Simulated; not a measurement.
# SrO (Fm-3m):Cs_Sr, thermodynamic levels from a 54-atom cell

Wanted: the transition levels of a substitutional impurity in SrO (Fm-3m), from a cell of 54 host atoms with 1 Sr taken out and 1 Cs put in.

Program: an electronic-structure code. Level of theory: place-levels on r2SCAN runs: charge-transition levels and formation energies with image-charge correction and potential alignment at the atomic sites; PAW set soft_1. Results are calculated unless marked as measured.

### Step 1. The structure

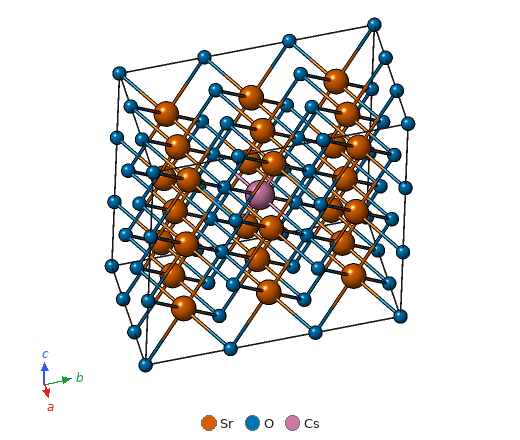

Start, viewed slightly off an axis; strontium orange, oxygen blue, caesium pink. Bonds to atoms that aren't drawn are left out. Some periodic images of atoms are drawn too.

The cell holds 54 atoms: 26 Sr, 27 O and 1 Cs. Its edges and angles: a = 10.947 Å, b = 10.947 Å, c = 10.947 Å, α = 60.0°, β = 60.0°, γ = 60.0°. It derives from SrO (space group Fm-3m). Nearest the centre at fractional (0.500, 0.500, 0.500): Cs27 at 0.00 Å, O30 at 2.58 Å, O36 at 2.58 Å, O52 at 2.58 Å, O48 at 2.58 Å, O46 at 2.58 Å, O34 at 2.58 Å, Sr11 at 3.65 Å.

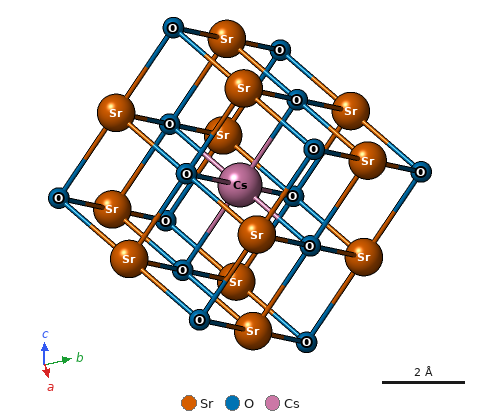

The atoms within 5 Å of the centre.

Known beforehand: the electronic dielectric constant, 3.86, and the static one, 21.43, computed on the host (DFPT, PBEsol, on the r2SCAN cell), and a cell off the functional's own equilibrium shifts the ionic part.

The cell's shortest repeat is 10.9 Å.

### Step 2. What was run first

A transition level is the Fermi level at which two charge states cost the same, so each charge needs its own total energy, at its own relaxed structure.

Random displacements of about 0.05 Å break the site symmetry at the start, so that the relaxation can reach a distorted minimum if there is one. Forces are taken at one point at (¼, ¼, ¼). The cell holds 1 electron more than the neutral one, with a uniform background that keeps it neutral on the whole.

The sampling was tested on the host first: at the k-points planned (1x1x1 shifted 0.25 0.25 0.25) its energy lies 0.003 eV an atom from the dense-mesh value, under the bound of 0.02 eV set for this test; that bounds the host's error, not the defect's.

One state's input; the others differ in charge, spin, start and seed, and in occupations where the table says so.

qm1.relax/input.yaml

```yaml
crystal:
  lattice:
    - [0.0, 7.74040792, 7.74040792]
    - [7.74040792, 0.0, 7.74040792]
    - [7.74040792, 7.74040792, 0.0]
  atoms:
    - { symbol: Sr, position: [0.16666667, 0.16666667, 0.16666667] }
    - { symbol: O, position: [0.0, 0.0, 0.0] }
[... 6 atom lines left out ...]
    - { symbol: Sr, position: [0.16666667, 0.5, 0.5] }
[... 1 atom line left out ...]
    - { symbol: Sr, position: [0.16666667, 0.5, 0.83333333] }
[... 3 atom lines left out ...]
    - { symbol: Sr, position: [0.16666667, 0.83333333, 0.5] }
[... 2 atom lines left out ...]
    - { symbol: O, position: [0.0, 0.66666667, 0.66666667] }
[... 2 atom lines left out ...]
    - { symbol: Sr, position: [0.5, 0.16666667, 0.5] }
[... 1 atom line left out ...]
    - { symbol: Sr, position: [0.5, 0.16666667, 0.83333333] }
[... 1 atom line left out ...]
    - { symbol: Sr, position: [0.5, 0.5, 0.16666667] }
[... 1 atom line left out ...]
    - { symbol: Cs, position: [0.5, 0.5, 0.5] }
[... 1 atom line left out ...]
    - { symbol: Sr, position: [0.5, 0.5, 0.83333333] }
    - { symbol: O, position: [0.33333333, 0.33333333, 0.66666667] }
    - { symbol: Sr, position: [0.5, 0.83333333, 0.16666667] }
[... 1 atom line left out ...]
    - { symbol: Sr, position: [0.5, 0.83333333, 0.5] }
    - { symbol: O, position: [0.33333333, 0.66666667, 0.33333333] }
[... 1 atom line left out ...]
    - { symbol: O, position: [0.33333333, 0.66666667, 0.66666667] }
[... 2 atom lines left out ...]
    - { symbol: Sr, position: [0.83333333, 0.16666667, 0.5] }
[... 3 atom lines left out ...]
    - { symbol: Sr, position: [0.83333333, 0.5, 0.16666667] }
[... 1 atom line left out ...]
    - { symbol: Sr, position: [0.83333333, 0.5, 0.5] }
    - { symbol: O, position: [0.66666667, 0.33333333, 0.33333333] }
[... 1 atom line left out ...]
    - { symbol: O, position: [0.66666667, 0.33333333, 0.66666667] }
[... 3 atom lines left out ...]
    - { symbol: O, position: [0.66666667, 0.66666667, 0.33333333] }
[... 1 atom line left out ...]
    - { symbol: O, position: [0.66666667, 0.66666667, 0.66666667] }
  host:
    repeats: [3, 3, 3]
    atoms:
      - { symbol: Sr, position: [0.5, 0.5, 0.5] }
      - { symbol: O, position: [0.0, 0.0, 0.0] }
total_charge: -1
basis:
  ecutwfc: 500
  xc_grid: 2
hamiltonian:
  xc: r2scan
  pseudopotentials: { kind: paw, paw: { folder: soft_1 } }
kpoints:
  mp_grid: { grid: [1, 1, 1], shift: [0.25, 0.25, 0.25] }
scf:
  occupations: { method: fixed }
  max_iter: 60
output:
  forces: true
  charged_corrections:
    epsilon: 3.86
    static_epsilon: 21.43
    defect_position: [0.5, 0.5, 0.5]
relax:
  f_tol: 0.02
  max_steps: 80
  random_displacement: { amplitude: 0.05, seed: 7611 }
checkpoint:
  write: "../qm1.relax.run"
  compress: false
  write_wavefunctions: true
  write_every: 100000
```

On the command line:

```
$ dft run input.yaml --threads 4 --pin off --max-ram 15073MiB --backend cpu --events-out ev --progress --plain --runs-dir out
```

The relaxed structure is kept and the sampling changed to a 2×2×2 shifted mesh.

The run of this state that the levels use, under r2SCAN:

qm1.point/input.yaml

```yaml
crystal:
  checkpoint: "../qm1.relax.run"
  host: checkpoint
total_charge: -1
basis:
  ecutwfc: 500
  xc_grid: 2
hamiltonian:
  xc: r2scan
  pseudopotentials: { kind: paw, paw: { folder: soft_1 } }
kpoints:
  mp_grid: { grid: [2, 2, 2], shift: [0.5, 0.5, 0.5] }
scf:
  occupations: { method: fermi_dirac, width: 0.01 }
  max_iter: 60
output:
  forces: true
  eigenvalues: true
  charged_corrections:
    epsilon: 3.86
    static_epsilon: 21.43
    defect_position: [0.5, 0.5, 0.5]
  eigenstates: { localisation: true }
  populations: true
  band_densities: [{ bands: [v1, v1] }, { bands: [c1, c1] }]
  write_density: true
  write_potential: true
  volumetric_format: npy
  elf: true
checkpoint:
  read: "../qm1.relax.run"
  write: "../qm1.point.run"
  compress: false
  write_wavefunctions: false
  write_every: 100000
```

Relaxations under r2SCAN at one point at (¼, ¼, ¼); times on 4 threads of Arm Neoverse V2, shared host:

```
charge  moment (μB)  occupations        outcome  steps  largest displacement against the far atoms (Å)     time
    −1            0        fixed      converged      5                                            0.23     92 s
     0            1        fixed      converged      6                                            0.21  6.7 min
    +1            0        fixed  not converged      -                                               -     65 s
    +1            0  fermi-dirac      converged      4                                            0.20  2.7 min
    +1            2        fixed      converged      7                                            0.18  7.6 min
```

Single points under r2SCAN at a 2×2×2 shifted mesh; times on 4 threads of Arm Neoverse V2, shared host:

```
charge  moment (μB)  occupations    outcome     time
    −1            0  fermi-dirac  converged  1.9 min
     0            1  fermi-dirac  converged  6.3 min
    +1            0  fermi-dirac  converged  2.4 min
    +1            2  fermi-dirac  converged  6.6 min
```

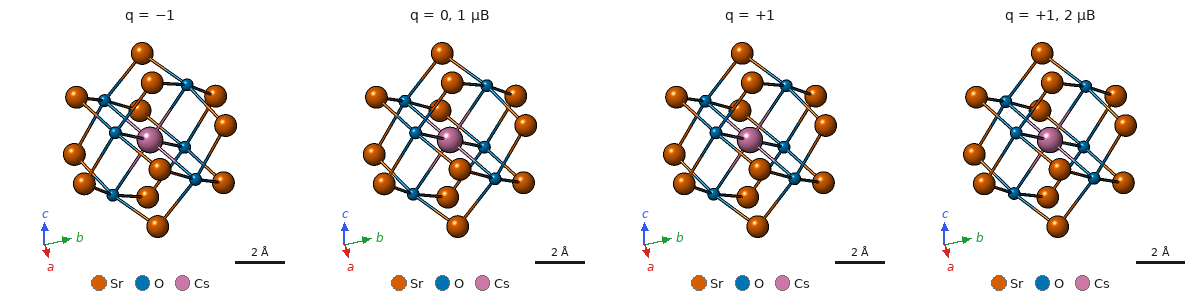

The structures near the centre after relaxation with r2SCAN, by charge.

Distances (Å) from Cs27 to the nearest atoms after relaxation with r2SCAN:

```
charge  moment (μB)      1.      2.      3.      4.      5.      6.
    −1            0  O 2.81  O 2.81  O 2.81  O 2.81  O 2.82  O 2.82
     0            1  O 2.79  O 2.79  O 2.79  O 2.79  O 2.79  O 2.79
    +1            0  O 2.78  O 2.78  O 2.78  O 2.78  O 2.78  O 2.78
    +1            2  O 2.75  O 2.76  O 2.76  O 2.76  O 2.76  O 2.76
```

### Step 3. Levels against the band edges, r2SCAN

A charged cell interacts with its images and the background, and its potential has another zero than the host's. place-levels removes the first by a point-charge model, screened by the static dielectric constant since the ions have relaxed around the charge, and the second by comparing potentials at atoms far from the defect.

The host is a run of the defect-free crystal in the same cutoffs, grids and k-points, so that basis and sampling errors cancel in part in the differences. Its band edges come from a run of the primitive cell that searches the zone for them. Chemical potentials are energies per atom of Sr (fcc) and Cs (bcc), run with the same functional and cutoff.

levels.point.yaml

```yaml
host:
  run: host.point.run
  levels_from: { run: edges.point.run }
states: [qm1.point.run, q0_M1.point.run, qp1.point.run, qp1_M2.point.run]
geometry_from:
  qm1.point.run: qm1.relax.run
  q0_M1.point.run: q0_M1.relax.run
  qp1.point.run: qp1.relax_smeared.run
  qp1_M2.point.run: qp1_M2.relax.run
chemical_potentials:
  Sr:
    energy: -3555.131429
    dataset: "<sha256 of the dataset>"
  Cs:
    energy: -5686.056881
    dataset: "<sha256 of the dataset>"
epsilon: 3.86
static_epsilon: 21.43
vertical:
  - { from: qm1.point.run, to: qm1.point_neutral.run }
  - { from: qp1.point.run, to: qp1.point_neutral.run }
  - { from: qp1_M2.point.run, to: qp1_M2.point_neutral.run }
```

On the command line:

```
$ dft place-levels levels.point.yaml -- --threads 4 --pin off --max-ram 15073MiB
```

Numbers of over 12 decimals in the logs are rounded to 6 here.

The log of the run:

```text
[... repeated set-up lines and file paths are left out, and long positions are rounded to six places ...]
(+1/0) 0.083 eV above the valence edge, 3.716 eV under the conduction edge
(0/-1) 0.420 eV above the valence edge, 3.379 eV under the conduction edge
formation energy of charge +1: +5.627 eV with the Fermi level at the valence edge
formation energy of charge 0: +5.710 eV with the Fermi level at the valence edge
formation energy of charge -1: +6.129 eV with the Fermi level at the valence edge
vertical -1 to 0: no energy, since no alignment is typed
  the change from vertical[0].from (qm1.point.run) to vertical[0].to (qm1.point_neutral.run): by its potential at epsilon 3.86 it stands at 0.499 0.501 0.500, with an rms radius of about 4.0 Å (2.3 2.3 2.3 Å across the planes of the cell's vectors); [...]
vertical +1 to 0: no energy, since no alignment is typed
  the change from vertical[1].from (qp1.point.run) to vertical[1].to (qp1.point_neutral.run): by its potential at epsilon 3.86 it stands at 0.498 0.501 0.500, with an rms radius of about 5.6 Å (3.2 3.2 3.2 Å across the planes of the cell's vectors); [...]
vertical +1 to 0: no energy, since no alignment is typed
  the change from vertical[2].from (qp1_M2.point.run) to vertical[2].to (qp1_M2.point_neutral.run): by its potential at epsilon 3.86 it stands at 0.501 0.500 0.500, with an rms radius of about 3.7 Å (2.2 2.2 2.2 Å across the planes of the cell's vectors); [...]
  edges by r2scan of host.levels_from (edges.point.run), its mesh sampled to repeats of 32.84 Å (the valence edge +0.086 eV and the conduction edge -0.223 eV from those of the host's own run), gap 3.799 eV; the host is sampled to repeats of 21.89 Å
  the defect's cells are sampled to repeats of 21.89 Å, like sampling
  charge +1: -113563.7615 eV with its correction of +0.178 eV, at epsilon 21.43, aligned at sites: +0.0786 eV, mean over 21 atomic sites at or beyond 5.47 Å from the defect at [0.5000, 0.5000, 0.5000], with +0.000000 for the charge's moments and without [...]
  states[3] (qp1_M2.point.run): levels filled in part (TS 0.016 eV): its energy is of no whole electron's
  charge 0: +0.000 eV for its dipole among its images, +0.000 omitted
  states[1] (q0_M1.point.run): levels filled in part (TS 0.017 eV): its energy is of no whole electron's
  charge -1: -113548.2271 eV with its correction of +0.041 eV, at epsilon 21.43, aligned at sites: +0.0581 eV, mean over 21 atomic sites at or beyond 5.47 Å from the defect at [0.5000, 0.5000, 0.5000], with -0.000000 for the charge's moments and without [...]
  charge +1: states[2] (qp1.point.run) stands 0.301 eV higher, with a moment of 0.00 μB against 2.00
  states[2] (qp1.point.run): levels filled in part (TS 0.040 eV): its energy is of no whole electron's
  of states[3] (qp1_M2.point.run): it parts from the run at its places by a charge that spreads by about 2.2 Å along one vector (1.5 Å or more is wide), by its potential at epsilon 3.86, taken for that of held ions (one typed too small widens it), where the [...]
  of states[1] (q0_M1.point.run): its alignment with the host at atomic sites is doubtful: the cell is too small to show whether the defect's potential has decayed: take a larger one; stability_check_not_made
  of states[0] (qm1.point.run): it parts from the run at its places by a charge that spreads by about 2.3 Å along one vector (1.5 Å or more is wide), by its potential at epsilon 3.86, taken for that of held ions (one typed too small widens it), where the cell [...]
  of states[2] (qp1.point.run): it parts from the run at its places by a charge that spreads by about 3.2 Å along one vector (1.5 Å or more is wide), by its potential at epsilon 3.86, taken for that of held ions (one typed too small widens it), where the cell [...]
  of vertical[0].from (qm1.point.run): it parts from the run at its places by a charge that spreads by about 2.3 Å along one vector (1.5 Å or more is wide), by its potential at epsilon 3.86, taken for that of held ions (one typed too small widens it), where [...]
  vertical[0].to (qm1.point_neutral.run): levels filled in part (TS 0.018 eV): its energy is of no whole electron's
  of vertical[0].to (qm1.point_neutral.run): stability_check_not_made
  vertical[1].from (qp1.point.run): levels filled in part (TS 0.040 eV): its energy is of no whole electron's
  of vertical[1].from (qp1.point.run): it parts from the run at its places by a charge that spreads by about 3.2 Å along one vector (1.5 Å or more is wide), by its potential at epsilon 3.86, taken for that of held ions (one typed too small widens it), where [...]
  vertical[1].to (qp1.point_neutral.run): levels filled in part (TS 0.018 eV): its energy is of no whole electron's
  of vertical[1].to (qp1.point_neutral.run): stability_check_not_made
  vertical[2].from (qp1_M2.point.run): levels filled in part (TS 0.016 eV): its energy is of no whole electron's
  of vertical[2].from (qp1_M2.point.run): stability_check_not_made; [...]
  vertical[2].to (qp1_M2.point_neutral.run): levels filled in part (TS 0.017 eV): its energy is of no whole electron's
  of vertical[2].to (qp1_M2.point_neutral.run): it set out from the moments of a save, which an earlier run chose (saved_moments_taken); stability_check_not_made
```

Run time: 0.43 s. Hardware: 4 threads of Arm Neoverse V2, shared host.

Levels between the charges placed, in eV above the valence top:

```
        gap (eV)  (+1/0)  (0/−1)
r2SCAN      3.80    0.08    0.42
```

Corrections by state:

```
charge  moment (μB)  image terms and alignment (eV)  band filling (eV)  ε used  over the lowest of its charge, as the program ranks them, band filling apart (eV)
    +1          2.0                           0.178                  -   21.43                                                                              0.000
     0          1.0                           0.000                  -       -                                                                              0.000
    −1          0.0                           0.041                  -   21.43                                                                              0.000
    +1          0.0                           0.119                  -   21.43                                                                              0.301
```

The charged structures listed were also run neutral, and place-levels reads from each pair, by the potential or the spins, how wide the charge is by which they differ; that can be the carrier of either run.

```
charge  rms radius (Å)  spread where it is widest against the cell (Å)  wide from (Å)  reading
    +1             3.7                                            2.17           1.55     wide
    −1             4.0                                            2.33           1.55     wide
```

The neutral runs of these pairs need not share the spin of the lowest neutral state, and very wide values only mean spread over the cell.

From the program's caveats on the states, each cut to its opening words:

- charge +1 (2 μB): it parts from the run at its places by a charge that spreads by about 2.2 Å along one vector (1.5 Å or more is wide), by its potential at epsilon 3.86, taken [...]
- charge +1 (2 μB), 0 (1 μB), −1, +1: its alignment with the host at atomic sites is doubtful: the cell is too small to show whether the defect's potential has decayed: take a larger one
- charge +1 (2 μB), 0 (1 μB): flagged: stability check not made
- charge −1: it parts from the run at its places by a charge that spreads by about 2.3 Å along one vector (1.5 Å or more is wide), by its potential at epsilon 3.86, taken [...]
- charge +1: it parts from the run at its places by a charge that spreads by about 3.2 Å along one vector (1.5 Å or more is wide), by its potential at epsilon 3.86, taken [...]

Chemical potentials of the elements' reference phases, run alike. Formation energy by charge state (elemental references; gap 3.80 eV):

```
charge  at valence top (eV)  at conduction bottom (eV)  correction included (eV)
    +1                 5.63                       9.43                      0.18
     0                 5.71                       5.71                      0.00
    −1                 6.13                       2.33                      0.04
```

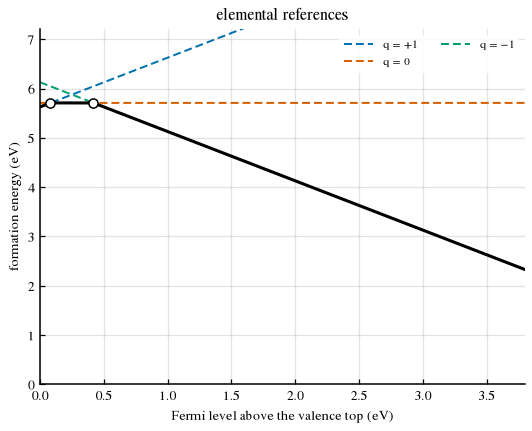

Formation energy against Fermi level; the thick line follows the lowest charge state and circles mark the transition levels.

### Step 4. What came out

| Quantity | Value |
| --- | --- |
| gap of the host | 3.80 eV (r2SCAN) |
| level (plus 1/0) | 0.08 eV above the valence top |
| level (0/minus 1) | 0.42 eV above the valence top |
| lowest of the charges placed, just above the valence top (0.02 eV) | +1 |
| lowest of the charges placed, just below the conduction bottom (0.02 eV) | −1 |
| lowest formation energy at mid-gap of the charges run, elemental references | 4.23 eV |

Of the charges placed (−1, 0 and +1), the lowest changes at 0.08 eV (+1/0) and 0.42 eV (0/−1) above the valence top, in a gap of 3.80 eV. (+1/0) lies nearer to a band edge than the share of the finite-size correction in it (0.18 eV), and that correction holds for a localised charge alone. (+1/0) lies 0.08 eV from a band edge, less than the doubt on such levels. Charges above +1 and below −1 were not placed, so these runs say nothing of levels that involve them. States placed: +1 at 2 μB and 0 μB; 0 at 1 μB; −1 at 0 μB. Other spin states or structures, where not listed, weren't placed. Cs is taken at its element; compounds, which aren't counted here, bound the chemical potentials and would shift these formation energies. The program doubts the alignment of potentials for at least one state, a sign that the cell is small. Keep in mind: r2SCAN makes the gap too small and tends to spread out bound carriers; where a gas molecule sets a chemical potential or the host's formation energy, its binding is uncorrected; spin–orbit coupling, which can matter with heavy atoms, is left out.

[Logs are printed without paths, hosts, clocks, repeated set-up lines and the standing remarks that a program may print on its own settings, such as how far it seeks lower states.]

[Hosts, paths, dates, database ids (printed as entryN), source tags and the programs' standing remarks are cut or masked in the printed files.]

[Where a table of states has a column of steps, it counts the stored structures, which are thinned; the runs took as many ionic steps or more.]

[A defect's name tells the site on which it was built; relaxed atoms can leave that site.]

[For some hosts the program warned that the k-mesh of the response run may be too coarse for force constants and the static dielectric constant; such warnings are not shown here.]
